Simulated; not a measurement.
# Vibrational spectrum of crystalline ZrN

ZrN, cubic, space group Fm3̄m (No. 225), a = 4.595 Å. The plot shows phonons computed with PBE by linear response on a 4 × 4 × 4 mesh of wavevectors, at the computed lattice constants. Acoustic and optical branches have colours of their own.

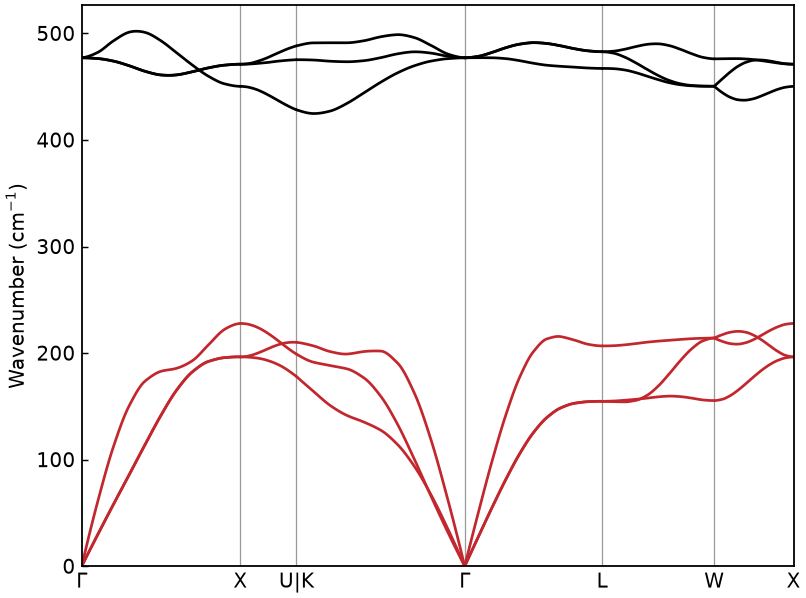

Between 228 and 425 cm⁻¹ there are no modes; this gap parts the acoustic from the optical branches on these lines. The slopes of the acoustic branches next to Γ give speeds of sound towards X of 4.0 km/s for the two transverse waves and 8.3 km/s for the longitudinal one. The zero-point energy comes to 60 meV per atom.

| point | frequencies (cm⁻¹) |
| --- | --- |
| Γ | 0.0 (3×), 477 (3×) |
| X | 196 (2×), 228, 450, 471 (2×) |
| U, K | 178, 199, 210, 428, 475, 488 |
| L | 155 (2×), 207, 467, 483 (2×) |
| W | 155, 214 (2×), 450 (2×), 476 |

The run (DFPT phonons, PBE, ZrN, 2 atoms, k-mesh 20×20×20, cutoff 420 eV, q-mesh 4×4×4) took 10 min on 4 threads of Arm Neoverse V2, shared host.
